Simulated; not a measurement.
**Field-gradient calculation, with input and output: MgB$_{2}$**

MgB$_{2}$ (P-1, 3 atoms in the cell), computed with DFT, LDA, PAW with the program's default frozen-core files, scalar-relativistic, no spin polarisation.

The structure derives from an entry of the Crystallography Open Database. It belongs to a series of runs on one base structure; here: equal xy, yz and zx shear strains of +3 %, PAW files.

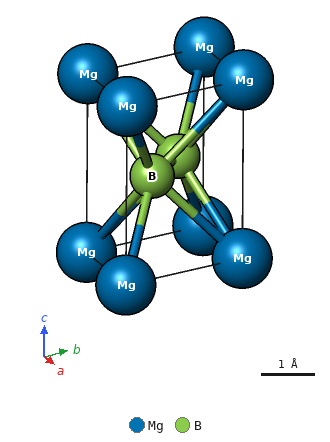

Fig. 1: The input geometry (ball-and-stick view of the cell of the calculation, seen slightly off an axis). Near neighbours in the crystal (not all of them lie inside the picture): Mg has 12 B at 2.47 to 2.57 Å; B has 3 B at 1.76 to 1.80 Å and 6 Mg at 2.47 to 2.57 Å.

The input:
```yaml
crystal:
  lattice:
    - [3.0850007055, 0.0462750106, 0.0462750106]
    - [-1.5024250181, 2.6485514764, 0.0169378294]
    - [0.052845, 0.052845, 3.523]
  atoms:
    - { symbol: Mg, position: [0.0, 0.0, 0.0] }
    - { symbol: B, position: [0.3333333333, 0.6666666667, 0.5] }
    - { symbol: B, position: [0.6666666667, 0.3333333333, 0.5] }
kpoints:
  mp_grid: { grid: [12, 12, 9] }
scf:
  occupations: { method: fermi_dirac, width: 0.05 }
hamiltonian:
  xc: lda
  pseudopotentials: { kind: paw }
output:
  forces: true
  stress: true
  eigenvalues: true
  efg: { contact_densities: true }
  write_density: true
  write_potential: true
  elf: true
  volumetric_format: npy
```

Command:
```bash
dft run input.yaml --threads 1 --pin off --max-ram 6144MiB --backend cpu --events-out ev --progress --plain --runs-dir out
```

Log:
```
Engine: dft, x86_64-unknown-linux-gnu
Pseudopotentials: kind: paw
Pseudopotential: Mg, paw, valence charge 10, recommended cutoff 420 eV (normal), Mg.paw
Pseudopotential: B, paw, valence charge 3, recommended cutoff 420 eV (normal), B.paw
Functional definition: SPW92
  exchange = slater_x
  correlation = pw_c
Crystal: 3 atoms, lattice volume = 29.018 Å³
Basis set: ecut = 420 eV, 557 PW (Γ)
Bands: 12, of which v1, the nominal top of the filled ones, is band 8 counted from 1 (7 counted from 0)
Symmetry: 2 space group operations
Space group: P-1 (ITA 2), of the structure as read, at distance tolerance 3.1e-5 Å
k-points: 650 of 1296
Non-local potential: Mg, projectors of the file, l = 0: 3, l = 1: 2, l = 2: 1
Non-local potential: B, projectors of the file, l = 0: 2, l = 1: 2, l = 2: 1
PAW form: soft (Blöchl's): semilocal exchange-correlation on the pseudo side does not see the compensation charge
PAW frozen core: Mg, regenerated for the run's functional, and the local potential with it (the file was generated under x = pbe(κ = 0.804, μ = 0.2195149727645171), c = pbe(β = 0.06672455060314922))
PAW frozen core: B, regenerated for the run's functional, and the local potential with it (the file was generated under x = pbe(κ = 0.804, μ = 0.2195149727645171), c = pbe(β = 0.06672455060314922))
PAW one-centre angular grid: Mg, 110 points (default); XC on 64 Gauss nodes
PAW one-centre angular grid: B, 110 points (default); XC on 64 Gauss nodes
Initial density: superposition of atomic densities (neutral atoms: chi_scale 0, normalization atom), corrected by the library's trained network
Initial wavefunctions: pseudopotential atomic-orbital guess
Functional: x = slater, c = lda
SCF iter   1: F=—  HF=-2201.549418 eV  |F-HF|=—  |Δ(HF+E_count)|=         —  Δρ=6.43e-3  dr2=4.97e-3  ethr=1.77e-3  ⟨swp⟩=5.2  Hψ=42146  notcnv=0
preconditioner: auto → none  [metal: Δε(μ)=0.015 eV  Ē_g=11.040 eV  σ=0.050 eV  W_gap=0.08  n_scr=8 (ndim 8)  ℏωp=19.5 eV  f_vac=0.000  D(μ)=0.62/eV (n_scr^D=2)  sad-step TF]
SCF iter   2: F=—  HF=-2201.545659 eV  |F-HF|=—  |Δ(HF+E_count)|=   3.76e-3  Δρ=3.14e-3  dr2=1.68e-3  ethr=3.10e-5  ⟨swp⟩=2.0  Hψ=20336  notcnv=0  defer=1
SCF iter   3: F=—  HF=-2201.544975 eV  |F-HF|=—  |Δ(HF+E_count)|=   6.84e-4  Δρ=6.43e-4  dr2=1.25e-4  ethr=1.05e-5  ⟨swp⟩=2.1  Hψ=12675  notcnv=0  defer=1
SCF iter   4: F=—  HF=-2201.544939 eV  |F-HF|=—  |Δ(HF+E_count)|=   3.69e-5  Δρ=1.94e-4  dr2=1.04e-5  ethr=7.80e-7  ⟨swp⟩=2.0  Hψ=9909  notcnv=0  defer=1
SCF iter   5: F=—  HF=-2201.544936 eV  |F-HF|=—  |Δ(HF+E_count)|=   2.12e-6  Δρ=6.88e-5  dr2=1.27e-6  ethr=6.50e-8  ⟨swp⟩=1.2  Hψ=8257  notcnv=0  defer=1
SCF iter   6: F=-2201.544936 eV  HF=-2201.544936 eV  |F-HF|=1.57e-8  |Δ(HF+E_count)|=   1.86e-7  Δρ=1.39e-5  dr2=4.36e-8  ethr=6.25e-10  ⟨swp⟩=6.8  Hψ=43425  notcnv=0
SCF 1 converged in 6 iterations: F = -2201.544936 eV  dr2 = 4.36e-8
  greatest PAW one-centre occupation: 1.000 electrons in one spin orbital (limit 2), on the Mg atom at site 0 (counted from 0), in its partial waves of l = 1
```

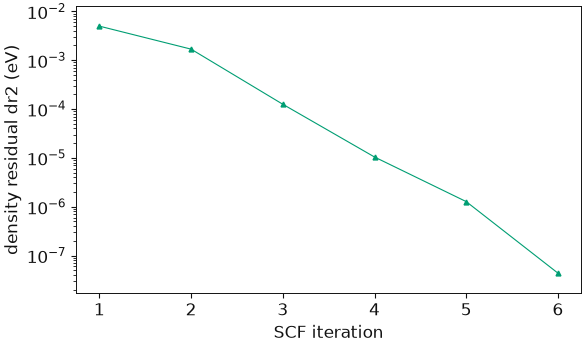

Fig. 2: Convergence of the self-consistent field: density residual dr2 against the SCF iteration. The residual falls at every step.

```
SCF converged after 6 iterations
Free energy (F): -2201.544936 eV
Harris-Foulkes:  -2201.544936 eV  (|F-HF|=1.57e-8)
Internal energy: -2201.539763 eV  (E = F + TS)
E sigma→0 (E₀):  -2201.542350 eV
Entropy (-TS):   -0.005173 eV (-1.724 meV/atom)
Fermi energy:    8.959175 eV
--- Per-component energies (eV) ---
  E_band       = -295.249427
  E_kinetic    = 174.352208
  E_local      = -1522.462603  (includes V_loc(G=0)·N_el)
  E_nonlocal   = 119.923495
  E_hartree    = 540.747623
  E_xc         = -93.650991
  E_vxc        = -114.741168  (∫ρ·V_xc dr)
  E_paw        = -415.813777  (= ΣΔE_a)
  E_vpaw       = -33.817529  (= ΣTr[D̂ρ^β])
  E_aug_tail   = -0.000009  (compensation charges beyond the density's cutoff)
  E_ewald      = -1004.877856
  E_core_change = 0.242148  (= ΣΔE_core)
  E_smearing   = -0.005173  (= −TS)
  E_closure    = 0.000000  (closes the sum)
  Σ components = -2201.544936   (vs F -2201.544936, Δ=0.00e0)
--- Forces (eV/Å), atoms counted from 1 ---
  atom   1  Mg     0.00000000     0.00000000     0.00000000
  atom   2  B     -0.06206044    -0.00641614    -0.00922217
  atom   3  B      0.06206044     0.00641614     0.00922217
  max |Σ_I F_I| component: 0.00e0 eV/Å
--- Stress (GPa, compression-positive) ---
       -7.745891      -5.659611      -2.063908
       -5.659611      -7.964851      -2.070813
       -2.063907      -2.070813      -6.091904
  P = ⅓ Tr σ = -7.2675 GPa (-72.675 kbar)
--- PAW observables at the nuclei: V_zz in 10²¹ V/m², potentials from the cell's mean, atoms counted from 1 ---
  atom   1  Mg V_zz =    +0.557501   η = 0.9831   by run symmetry: allowed
            electrostatic potential = -1102.421700 V   contact ρ = 7714.445444 e/Å³
  atom   2  B  V_zz =    +1.755631   η = 0.1192   by run symmetry: allowed
            electrostatic potential = -325.927215 V   contact ρ = 475.843059 e/Å³
  atom   3  B  V_zz =    +1.755631   η = 0.1192   by run symmetry: allowed
            electrostatic potential = -325.927215 V   contact ρ = 475.843059 e/Å³
--- Band table (eV; the first three rows and the last of 650) ---
  k-point 0: bands = ["-65.4742", "-32.8992", "-32.8964", "-32.8849", "-3.2899", "6.0850", "9.2630", "9.4317", "10.6701", "15.0161", "15.4383", "17.3249"]
  k-point 1: bands = ["-65.4742", "-32.8992", "-32.8964", "-32.8857", "-3.1820", "5.2926", "9.3047", "9.4708", "11.7046", "15.0548", "15.4737", "17.2674"]
  k-point 2: bands = ["-65.4741", "-32.8993", "-32.8962", "-32.8876", "-2.8738", "3.8653", "9.4122", "9.5716", "13.8481", "15.1629", "15.5673", "17.1306"]
  k-point 649: bands = ["-65.4701", "-32.9382", "-32.9090", "-32.8856", "1.6912", "2.1529", "5.6827", "6.8984", "7.8766", "14.1985", "17.3268", "17.6898"]
```

File v_z.tsv:
```
# z_ang	v_es[eV]	v_tot[eV]
# format = dft-planar-average/11
# xc	lda
# density_cutoff_ev	1680
# datasets	Mg=:simpson_from_first_knot:soft:shift=-2528677	B=:simpson_from_first_knot:soft:shift=-760788
# lattice	3.085000706	0.046275011	0.046275011
# lattice	-1.502425018	2.648551476	0.016937829
# lattice	0.052845000	0.052845000	3.523000000
# sites	3
# site	12	0.000000000	0.000000000	0.000000000
# site	5	0.053139390	1.807548488	1.788216890
# site	5	1.582281298	0.940122999	1.797995950
0.000000	-3.448370e0	-1.316071e1
0.146825	-2.615817e0	-1.231140e1
0.293649	-3.784848e-1	-1.003122e1
0.440474	2.538750e0	-7.079015e0
0.587299	5.207018e0	-4.454991e0
0.734123	6.923940e0	-2.946845e0
0.880948	7.531057e0	-2.748643e0
1.027773	7.124987e0	-3.713968e0
1.174598	5.146246e0	-6.302200e0
1.321422	1.536802e0	-1.050466e1
1.468247	-2.444921e0	-1.504558e1
1.615072	-5.363586e0	-1.840898e1
1.761896	-6.406058e0	-1.962649e1
1.908721	-5.363586e0	-1.840898e1
2.055546	-2.444921e0	-1.504558e1
2.202370	1.536802e0	-1.050466e1
2.349195	5.146246e0	-6.302200e0
2.496020	7.124987e0	-3.713968e0
2.642844	7.531057e0	-2.748643e0
2.789669	6.923940e0	-2.946845e0
2.936494	5.207018e0	-4.454991e0
3.083319	2.538750e0	-7.079015e0
3.230143	-3.784848e-1	-1.003122e1
3.376968	-2.615817e0	-1.231140e1
```

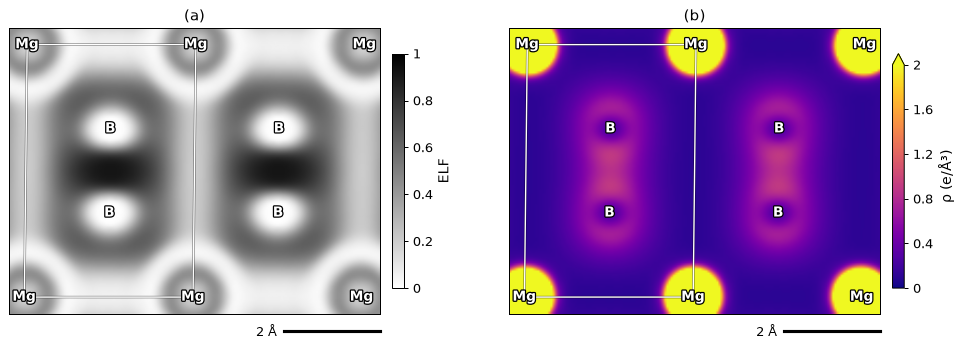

Fig. 3: (a) electron localisation function; (b) valence pseudo-density on the (110) plane of the conventional cell. Atoms in the plane: Mg and B. Mg–B (2.47 Å): ρ at the midpoint is about 0.22 e/Å³; the ELF is about 0.40 at the midpoint (no shared pair; the contact is polar). Away from the nuclei the density in this plane falls to 0.1 e/Å³ at its lowest. The fields are those of the smooth PAW valence density.

Summary:

- outcome: converged
- space group (tolerance 0.01 Å): P-1 (2)
- electrons treated: 16
- free energy: −2201.5449 eV
- Fermi energy: 8.959 eV
- pressure: −7.27 GPa
- field gradient V_zz (10²¹ V/m²): Mg 0.56, B 1.76, B 1.76
- largest force (length of the vector): 0.063 eV/Å
- hardware: 1 thread of Intel Xeon (Sapphire Rapids), 64 GiB of memory available, shared host
- wall time: 10 s
- peak memory: 0.53 GiB

The cell is under a tension of 7.3 GPa at this level, so it is not at its equilibrium volume.
